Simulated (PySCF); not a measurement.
**AsF3 (arsenic trifluoride) at M06-L/cc-pVDZ**

What is the vertical singlet–triplet gap of AsF3 (arsenic trifluoride) at M06-L/cc-pVDZ? Input form: a Python script.

The results are computed with PySCF 2.14.0.

3 further runs of the same task are left out: 3 set aside as unsound or not needed.

**Experimental background.**

From NIST CCCBDB, for the gas: dipole moment 2.59 D.

The runs below are set against these values where they give the same quantity.

**1. Starting point**

The species is AsF3 (4 atoms), meant as a singlet with charge 0. SMILES: `F[As](F)F`. Geometry: relaxed at PBE0-D4/def2-TZVP.

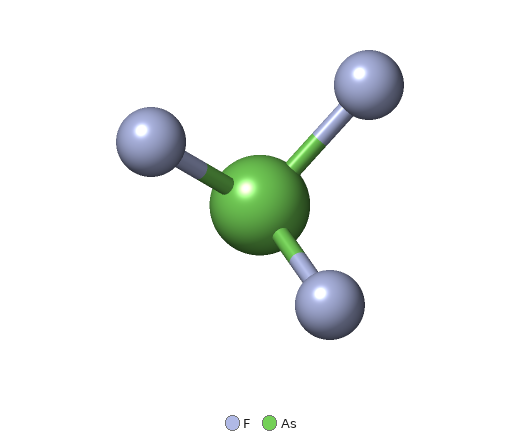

The structure, seen from a chosen angle (fluorine light blue, arsenic green).

**2. A single-point energy at M06-L/cc-pVDZ**

job.py reads:

```python
from pyscf import gto, dft

molecule = gto.M(
    atom='''
F   -0.445870   0.395590   1.362650
As  -0.461950  -0.457240  -0.125630
F    1.203970  -0.865930  -0.112740
F   -0.296160   0.927580  -1.124280
''',
    max_memory=1860,
    charge=0,
    verbose=3,
    spin=0,
    basis='cc-pvdz',
)

calc0 = dft.RKS(molecule)
calc0.xc = 'm06-l'
calc0.conv_tol = 1e-10
calc0.grids.level = 5
calc0.kernel()
if not calc0.converged:
    calc0 = calc0.newton().run(calc0.mo_coeff, calc0.mo_occ)

e_final = calc0.e_tot
print(f'total energy: {e_final:.8f} hartree')
```

Started as:

```sh
$ OMP_NUM_THREADS=1 python job.py
```

What it wrote:

```text
converged SCF energy = -2535.35657332538
total energy: -2535.35657333 hartree
```

Wall time 18 s (1 thread of Intel Xeon Platinum 8488C (Sapphire Rapids), shared host); peak memory 0.37 GiB.

**3. The triplet at the same level**

job.py reads:

```python
from pyscf import gto, dft

molecule = gto.Mole()
molecule.atom = '''
F       -0.445870       0.395590       1.362650
As      -0.461950      -0.457240      -0.125630
F        1.203970      -0.865930      -0.112740
F       -0.296160       0.927580      -1.124280
'''
molecule.spin = 2
molecule.charge = 0
molecule.basis = 'cc-pvdz'
molecule.verbose = 3
molecule.max_memory = 1860
molecule.build()

mf = dft.UKS(molecule, xc='m06-l')
mf.grids.level = 5
mf.conv_tol = 1e-10
mf.kernel()
if not mf.converged:
    mf = mf.newton().run(mf.mo_coeff, mf.mo_occ)

energy = mf.e_tot
print(f'total energy: {energy:.8f} hartree')
```

Started as:

```sh
$ OMP_NUM_THREADS=1 python job.py
```

What it wrote:

```text
WARN: HOMO -0.0514386511928051 >= LUMO -0.336943453041033

WARN: HOMO -0.104538284514961 >= LUMO -0.230367156053205

WARN: HOMO -0.0806464792489838 >= LUMO -0.290708542307546

WARN: HOMO -0.0912402630894524 >= LUMO -0.296361436615059

WARN: HOMO -0.0897559671516794 >= LUMO -0.29322355737168

WARN: HOMO -0.0859760330742372 >= LUMO -0.288011610670698

WARN: HOMO -0.0859176086192561 >= LUMO -0.287930980050842

WARN: HOMO -0.0861055890369928 >= LUMO -0.288117019241027

WARN: HOMO -0.0861939788705164 >= LUMO -0.288108123613608

WARN: HOMO -0.0861889416140311 >= LUMO -0.288127757246474

WARN: HOMO -0.086363030096773 >= LUMO -0.288095603539477

WARN: HOMO -0.086339728264917 >= LUMO -0.288161338747539

WARN: HOMO -0.0860459162822944 >= LUMO -0.287946539362827

WARN: HOMO -0.0863523021426036 >= LUMO -0.288023915587843

WARN: HOMO -0.0859654623869144 >= LUMO -0.288070712854702

WARN: HOMO -0.0855434094685026 >= LUMO -0.28808003664224

WARN: HOMO -0.0857458808858493 >= LUMO -0.288092281791239

WARN: HOMO -0.0858409475571502 >= LUMO -0.288088076273661

WARN: HOMO -0.0858354781570108 >= LUMO -0.288083198226776

WARN: HOMO -0.08583367651151 >= LUMO -0.288082745910279

WARN: HOMO -0.0858321268962174 >= LUMO -0.28808295931576

WARN: HOMO -0.0858318340359876 >= LUMO -0.288083185076571

WARN: HOMO -0.0858315531357445 >= LUMO -0.28808302719804

converged SCF energy = -2535.12558697802  <S^2> = 2.0034649  2S+1 = 3.002309
total energy: -2535.12558698 hartree
```

Wall time 53 s (1 thread of Intel Xeon Platinum 8488C (Sapphire Rapids), shared host); peak memory 0.41 GiB.

**4. Outcome**

At M06-L/cc-pVDZ:

| quantity | value |
| --- | --- |
| singlet: total energy | -2535.35657 Eh |
| singlet: dipole moment | 2.54 D |
| singlet: HOMO energy | -8.38 eV |
| singlet: LUMO energy | -1.16 eV |
| singlet: HOMO–LUMO gap | 7.22 eV |
| triplet: total energy | -2535.12559 Eh |
| triplet: dipole moment | 2.02 D |
| triplet: HOMO energy (highest over α and β) | -2.34 eV |
| triplet: ⟨S²⟩ | 2.003 |
| vertical energy of the triplet above the singlet | 6.285 eV |

At this shape the triplet lies 6.29 eV (145 kcal/mol) above the singlet. At M06-L/cc-pVDZ: Experiment gives 2.59 D for the dipole moment (NIST CCCBDB), so the computed value is 0.05 D (2.1 %) too low.
